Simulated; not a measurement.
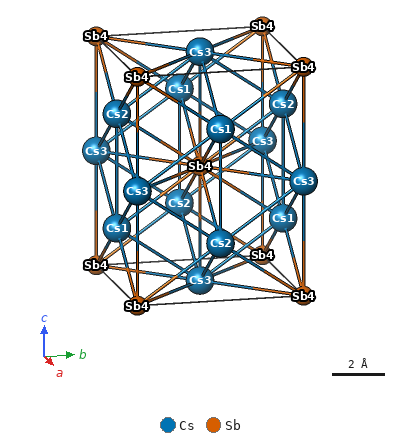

Figure 1. The input geometry (ball-and-stick view of the cell 2 times as large as that of the calculation, set on its symmetry axes, seen slightly off an axis; atoms are numbered from 1 in the order of the input).

## Run report: Cs3Sb, single-point calculation

Cs3Sb (I4/mmm, 4 atoms in the cell), computed with DFT, r2SCAN, PAW with the program's default frozen-core files, scalar-relativistic; levels at fixed fractional wave vectors of a strained or displaced cell, no spin polarisation.

The structure derives from a Materials Project entry. It belongs to a series of runs on one base structure; here: film at in-plane strain +0.01. Figures and captions count atoms from 1; the log counts them from 0 in places.

### Input
```yaml
crystal:
  lattice:
    - [4.65585820313, 4.65585820313, 0.0]
    - [-4.65585820313, 4.65585820313, 0.0]
    - [0.0, 4.65585820313, 4.53774352757]
  atoms:
    - { symbol: Cs, position: [0.75, 0.25, 0.5] }
    - { symbol: Cs, position: [0.25, 0.75, 0.5] }
    - { symbol: Cs, position: [0.5, 0.5, 0.0] }
    - { symbol: Sb, position: [0.0, 0.0, 0.0] }
kpoints:
  mp_grid: { grid: [4, 4, 4] }
scf:
  occupations: { method: fixed }
  convergence: { dr2_threshold: 1.0e-10 }
hamiltonian:
  xc: r2scan
  pseudopotentials: { kind: paw }
output:
  forces: true
  stress: true
  eigenstates:
    kpoints:
      - [0.0, 0.0, 0.0]
      - [-0.5, 0.5, 0.0]
      - [-0.5, -0.5, -0.5]
      - [0.0, 0.0, -0.5]
      - [0.0, -0.5, -0.5]
      - [0.0, 0.5, 0.0]
      - [-0.5, 0.0, 0.0]
      - [-0.5, 0.0, -0.5]
  eigenvalues: true
```

Machine: 1 thread of Intel Xeon (Granite Rapids), 64 GiB of memory available, shared host.

Launched with:
```bash
dft run input.yaml --threads 1 --pin off --max-ram 3072MiB --backend cpu --events-out ev --progress --plain --runs-dir out
```

### Log
```
Engine: dft, x86_64-unknown-linux-gnu
Pseudopotentials: kind: paw
Pseudopotential: Cs, paw, valence charge 9, recommended cutoff 500 eV (meta_gga), Cs.paw
Pseudopotential: Sb, paw, valence charge 15, recommended cutoff 500 eV (meta_gga), Sb.paw
Functional definition: r2SCAN
  parameter k0 = 0.174
  parameter k1 = 0.065
  parameter a1 = 4.9479
  exchange = r2scan_x(k0 = k0, k1 = k1, a1 = a1)
  correlation = r2scan_c
Crystal: 4 atoms, lattice volume = 196.729 Å³
Basis set: ecut = 500 eV, 4993 PW (Γ), exchange–correlation on 200×200×192 points (64 copies of the dense FFT grid, shifted against one another)
Bands: 26, of which v1, the nominal top of the filled ones, is band 21 counted from 1 (20 counted from 0)
Symmetry: 16 space group operations
Space group: I4/mmm (ITA 139), of the structure as read, at distance tolerance 5.8e-5 Å
k-points: 13 of 64
Non-local potential: Cs, projectors of the file, l = 0: 3, l = 1: 2, l = 2: 2, l = 3: 2
Non-local potential: Sb, projectors of the file, l = 0: 2, l = 1: 2, l = 2: 2, l = 3: 2
PAW form: soft (Blöchl's): semilocal exchange-correlation on the pseudo side does not see the compensation charge
PAW frozen core: Cs, regenerated for the run's functional (the file was generated under x = pbe(κ = 0.804, μ = 0.2195149727645171), c = pbe(β = 0.06672455060314922))
PAW frozen core: Sb, regenerated for the run's functional (the file was generated under x = pbe(κ = 0.804, μ = 0.2195149727645171), c = pbe(β = 0.06672455060314922))
PAW one-centre angular grid: Cs, 302 points (default); XC on 160 Gauss nodes
PAW one-centre angular grid: Sb, 590 points (default); XC on 160 Gauss nodes
Initial density: superposition of atomic densities (neutral atoms: chi_scale 0, normalization atom), corrected by the library's trained network
Initial wavefunctions: pseudopotential atomic-orbital guess
Functional: x = r2scan, c = r2scan; τ floored in thin density (d = 2e-4 eV/Å³)
SCF iter   1: F=—  HF=-23558.988437 eV  |F-HF|=—  |Δ(HF+E_count)|=         —  Δρ=4.41e-3  dr2=1.03e-1  dr2_τ=2.16e-3  ethr=1.77e-3  ⟨swp⟩=6.5  Hψ=1382  notcnv=0  defer=28
preconditioner: auto → Resta (q_TF=auto, 2.109 Å⁻¹)  ε∞=2.7  [insulator: Δε(μ)=1.364 eV  Ē_g=10.390 eV  n_scr=26 (ndim 8)  ℏωp=13.5 eV  f_vac=0.000  ε∞_Penn≈2.7]
SCF iter   2: F=—  HF=-23558.996669 eV  |F-HF|=—  |Δ(HF+E_count)|=   8.23e-3  Δρ=1.86e-3  dr2=1.12e-2  dr2_τ=4.57e-4  ethr=2.46e-4  ⟨swp⟩=3.3  Hψ=626  notcnv=0  defer=35
SCF iter   3: F=—  HF=-23558.995979 eV  |F-HF|=—  |Δ(HF+E_count)|=   6.89e-4  Δρ=6.60e-4  dr2=6.43e-4  dr2_τ=5.76e-5  ethr=2.66e-5  ⟨swp⟩=3.5  Hψ=584  notcnv=0  defer=38
SCF iter   4: F=—  HF=-23558.996258 eV  |F-HF|=—  |Δ(HF+E_count)|=   2.78e-4  Δρ=1.40e-4  dr2=4.59e-5  dr2_τ=1.14e-6  ethr=1.53e-6  ⟨swp⟩=2.5  Hψ=567  notcnv=0  defer=37
SCF iter   5: F=—  HF=-23558.996281 eV  |F-HF|=—  |Δ(HF+E_count)|=   2.38e-5  Δρ=2.10e-5  dr2=1.22e-6  dr2_τ=7.28e-8  ethr=1.09e-7  ⟨swp⟩=2.4  Hψ=568  notcnv=0  defer=31
SCF iter   6: F=—  HF=-23558.996234 eV  |F-HF|=—  |Δ(HF+E_count)|=   4.73e-5  Δρ=4.03e-6  dr2=4.85e-8  dr2_τ=1.40e-9  ethr=2.90e-9  ⟨swp⟩=2.0  Hψ=589  notcnv=0  defer=18
SCF iter   7: F=—  HF=-23558.996234 eV  |F-HF|=—  |Δ(HF+E_count)|=   1.93e-8  Δρ=8.24e-7  dr2=2.09e-9  dr2_τ=1.33e-10  ethr=1.15e-10  ⟨swp⟩=2.3  Hψ=593  notcnv=0  defer=18
SCF iter   8: F=-23558.996234 eV  HF=-23558.996234 eV  |F-HF|=2.91e-11  |Δ(HF+E_count)|=  5.31e-10  Δρ=1.57e-7  dr2=5.71e-11  dr2_τ=3.21e-12  ethr=1.00e-12  ⟨swp⟩=13.0  Hψ=2456  notcnv=0
SCF 1 converged in 8 iterations: F = -23558.996234 eV  dr2 = 5.71e-11
  greatest PAW one-centre occupation: 0.993 electrons in one spin orbital (limit 2), on the Sb atom at site 3 (counted from 0), in its partial waves of l = 2
NSCF: frozen V_eff on 8 k-points
SCF converged after 8 iterations
Free energy (F): -23558.996234 eV
Harris-Foulkes:  -23558.996234 eV  (|F-HF|=2.91e-11)
Internal energy: -23558.996234 eV  (E = F + TS)
E sigma→0 (E₀):  -23558.996234 eV
Fermi energy:    5.996189 eV
--- Per-component energies (eV) ---
  E_band       = -367.584771
  E_kinetic    = 634.134644
  E_local      = -2736.666657  (includes V_loc(G=0)·N_el)
  E_nonlocal   = 451.490954
  E_hartree    = 1170.862477
  E_xc         = -615.566418
  E_vxc        = -516.258693  (∫ρ·V_xc dr)
  E_paw        = -19883.137454  (= ΣΔE_a)
  E_vpaw       = -568.602787  (= ΣTr[D̂ρ^β])
  E_aug_tail   = -0.000001  (compensation charges beyond the density's cutoff)
  E_vtau       = 26.592818  (kinetic-family band-sum trace: ∫τ·v_τ [+ j·A + Jᵃ·Aᵃ] dr)
  E_ewald      = -2580.769454
  E_core_change = 0.655675  (= ΣΔE_core)
  E_smearing   = -0.000000  (= −TS)
  E_closure    = -0.000000  (closes the sum)
  Σ components = -23558.996234   (vs F -23558.996234, Δ=0.00e0)
--- Forces (eV/Å), atoms counted from 1 ---
  atom   1  Cs     0.00000000     0.00000000     0.00000000
  atom   2  Cs     0.00000000     0.00000000    -0.00000000
  atom   3  Cs     0.00000000    -0.00000000     0.00000000
  atom   4  Sb    -0.00000000     0.00000000     0.00000000
  max |Σ_I F_I| component: 1.97e-30 eV/Å
--- Stress (GPa, compression-positive) ---
       -0.071614       0.000000       0.000000
        0.000000      -0.071614       0.000000
        0.000000       0.000000       0.002483
  P = ⅓ Tr σ = -0.0469 GPa (-0.469 kbar)
--- Band table (eV; the first three rows and the last of 13) ---
  k-point 0: bands = ["-21.6085", "-21.6052", "-21.6052", "-21.6045", "-21.6008", "-18.3807", "-17.3803", "-17.3386", "-4.9710", "-4.9710", "-4.9225", "-4.0886", "-4.0275", "-4.0275", "-3.6633", "-3.6633", "-3.6515", "-1.4268", "5.5732", "5.5732", "5.6088", "7.2168", "7.3585", "7.4734", "9.4970", "9.4970"]
  k-point 1: bands = ["-21.6085", "-21.6052", "-21.6052", "-21.6045", "-21.6008", "-18.3718", "-17.3786", "-17.3510", "-5.0492", "-5.0492", "-4.8886", "-3.9737", "-3.9414", "-3.9414", "-3.8951", "-3.6583", "-3.6583", "-1.2627", "5.0234", "5.7663", "5.7663", "7.7760", "8.1463", "8.4555", "9.0290", "9.2697"]
  k-point 2: bands = ["-21.6086", "-21.6052", "-21.6052", "-21.6045", "-21.6008", "-18.3629", "-17.3768", "-17.3634", "-5.1216", "-5.1216", "-4.8353", "-4.2626", "-3.7755", "-3.7755", "-3.7401", "-3.7401", "-3.6877", "-1.1880", "5.2390", "5.9631", "5.9631", "7.4812", "7.9105", "8.8752", "9.1024", "9.1024"]
  k-point 12: bands = ["-21.6085", "-21.6053", "-21.6053", "-21.6045", "-21.6008", "-18.3630", "-17.3702", "-17.3702", "-5.1068", "-4.9936", "-4.9936", "-4.0940", "-3.8690", "-3.7828", "-3.7828", "-3.7299", "-3.7228", "-1.1678", "5.5018", "5.5018", "5.7862", "7.9926", "8.4514", "8.4514", "8.8788", "9.0855"]
```

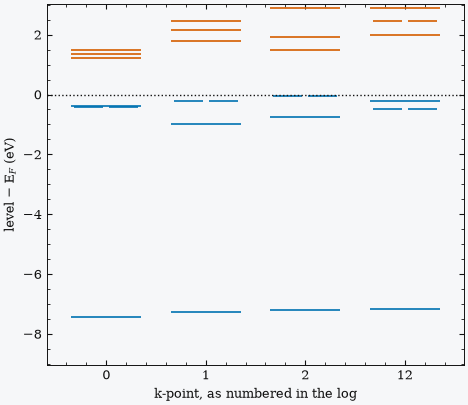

Figure 2. Kohn–Sham levels near the Fermi level (dotted) at the few k-points that the log prints; levels within 0.02 eV of each other stand side by side. Among these points the highest filled and lowest empty levels are 1.25 eV apart; the gap on the full mesh, 1.22 eV, has an edge at a point that isn't printed.

### Key numbers

- outcome: converged
- space group (tolerance 0.01 Å): I4/mmm (139)
- electrons treated: 42
- free energy: −23558.9962 eV
- Fermi energy: 5.996 eV
- gap on the k-point mesh: 1.22 eV
- pressure: −0.05 GPa
- largest force (length of the vector): under 0.001 eV/Å
- wall time: 9.8 s
- peak memory: 1 GiB
